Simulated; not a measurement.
# BNH3 (doublet): trial inputs and their diagnosis

2 inputs are run for BNH3 (doublet) as typed; the log has to tell whether the result can be used and what must change.

The runs use an electronic-structure code, Gaussian basis; the settings change from run to run.

22 further runs of the same task are left out: 1 for a known fault of the program, 8 that didn't finish, 13 set aside as unsound or not needed.

## 1. The geometry

The geometry is a PBE0/def2-TZVP stationary point (not a proven minimum).

5 atoms, charge 0, spin multiplicity 2.

Atoms are counted from 1 here; the program's logs count them from 0.

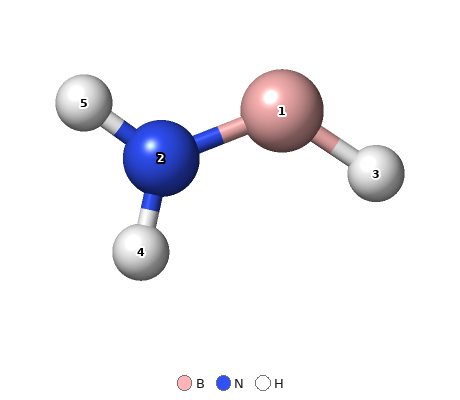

The geometry (boron pink, nitrogen blue, hydrogen white); atoms are numbered from 1 in the order of the file.

As a file:

```xyz
5

B     0.00000   -0.17977    0.78653
N     0.00000    0.06740   -0.56499
H     0.00000    0.65785    1.63925
H     0.00000    0.99572   -0.96520
H     0.00000   -0.66199   -1.25894
```

## 2. Input 1

Contents of in.yaml:

```yaml
crystal:
  periodic: [false, false, false]
  atoms:
    - {symbol: B, position_ang: [0.000000, -0.179775, 0.786527]}
    - {symbol: N, position_ang: [0.000000, 0.067403, -0.564987]}
    - {symbol: H, position_ang: [0.000000, 0.657847, 1.639246]}
    - {symbol: H, position_ang: [0.000000, 0.995722, -0.965199]}
    - {symbol: H, position_ang: [0.000000, -0.661987, -1.258945]}
basis:
  gaussian: {orbitals: 6-31G}
magnetization: {spin_polarized: false, initial_magnetization: 1}
correlation: {active_space: {window: {electrons: 3, orbitals: 2}, fixed_orbitals: true, states: [{multiplicity: 2, weights: [1, 1, 1]}], root: 1}}
output: {forces: true}
```

On the command line:

```sh
$ dft run in.yaml --threads 1 --pin off --events-out ev --progress --plain --max-ram 2393MiB
```

The log of the run:

```text
Functional definition: HF
  name "HF"
  cite "Fock, Z. Phys. 61, 126 (1930) doi:10.1007/BF01340294"
  parent pbe
  exchange = exact_x
  correlation = 0
568 factors; integrals over basis functions are off by at most 2.3e-7 eV
mean field evaluation 1: about -2197.4981 eV, gradient 2.4e1 eV
mean field evaluation 2: about -2197.4977 eV, gradient 2.4e1 eV
mean field evaluation 4: about -2199.2417 eV, gradient 2.1e0 eV
mean field evaluation 8: about -2199.2628 eV, gradient 2.5e-4 eV
mean field -2199.26276387 eV, -80.8214158584 hartree, gradient 2.3e-6 eV, S^2 0.750000; 0 other end points of the search recorded, 0 dependent functions left out
reference -2199.26276387 eV, -80.8214158584 hartree; 8, 7 occupied and 16, 17 virtual orbitals, 568 factors
Error: 3 states are sought, and the space of determinants holds 2 states of this symmetry and spin
```

It took 0.18 s on 1 thread of Arm Neoverse V1, shared host.

Diagnosis: The run stopped with an error. It says: «3 states are sought, and the space of determinants holds 2 states of this symmetry and spin». Cure: ask for fewer states or enlarge the space.

## 3. Input 2

Contents of in.yaml:

```yaml
crystal:
  periodic: [false, false, false]
  atoms:
    - {symbol: B, position_ang: [0.000000, -0.179775, 0.786527]}
    - {symbol: N, position_ang: [0.000000, 0.067403, -0.564987]}
    - {symbol: H, position_ang: [0.000000, 0.657847, 1.639246]}
    - {symbol: H, position_ang: [0.000000, 0.995722, -0.965199]}
    - {symbol: H, position_ang: [0.000000, -0.661987, -1.258945]}
basis:
  gaussian: {orbitals: cc-pVDZ}
magnetization: {spin_polarized: false, initial_magnetization: 1}
correlation: {method: fic_mrcisd_q, electrons: all, active_space: {window: {electrons: 3, orbitals: 3}, states: [{multiplicity: 2, irrep: 12, weights: [1]}]}}
accuracy: high
```

Launched as before.

The log of the run:

```text
Functional definition: HF
  name "HF"
  cite "Fock, Z. Phys. 61, 126 (1930) doi:10.1007/BF01340294"
  parent pbe
  exchange = exact_x
  correlation = 0
the irreps are read with x along [0.000, 1.000, 0.000], y along [0.000, 0.000, 1.000] and z along [1.000, 0.000, 0.000] of the geometry given
954 factors; integrals over basis functions are off by at most 3.4e-9 eV
mean field evaluation 1: about -2198.2593 eV, gradient 2.6e1 eV
mean field evaluation 2: about -2198.2594 eV, gradient 2.6e1 eV
mean field evaluation 4: about -2200.2330 eV, gradient 2.5e0 eV
mean field evaluation 8: about -2200.2667 eV, gradient 9.9e-5 eV
mean field -2200.26667163 eV, -80.8583087882 hartree, gradient 6.6e-8 eV, S^2 0.750000; 0 other end points of the search recorded, 0 dependent functions left out
reference -2200.26667163 eV, -80.8583087882 hartree; 8, 7 occupied and 35, 36 virtual orbitals, 954 factors
Error: the irrep 12 is not accepted for these orbitals, which take A', A'', or 1 to 2
```

Wall time 0.39 s (1 thread of Arm Neoverse V1, shared host).

Diagnosis: The run stopped with an error. The symmetry label isn't in the molecule's group. Fix: name an irrep that the log lists.

## 4. How the runs ended

```tsv
input	level	ended	cause	time
1	CASCI(3,2)/6-31G	stopped by an error	3 states are sought, and the space of determinants holds 2 states of this symmetry and spin	0.18 s
2	MRCISD+Q(3,3)/cc-pVDZ	stopped by an error	the symmetry label isn't in the molecule's group	0.39 s
```

2 stopped by an error.
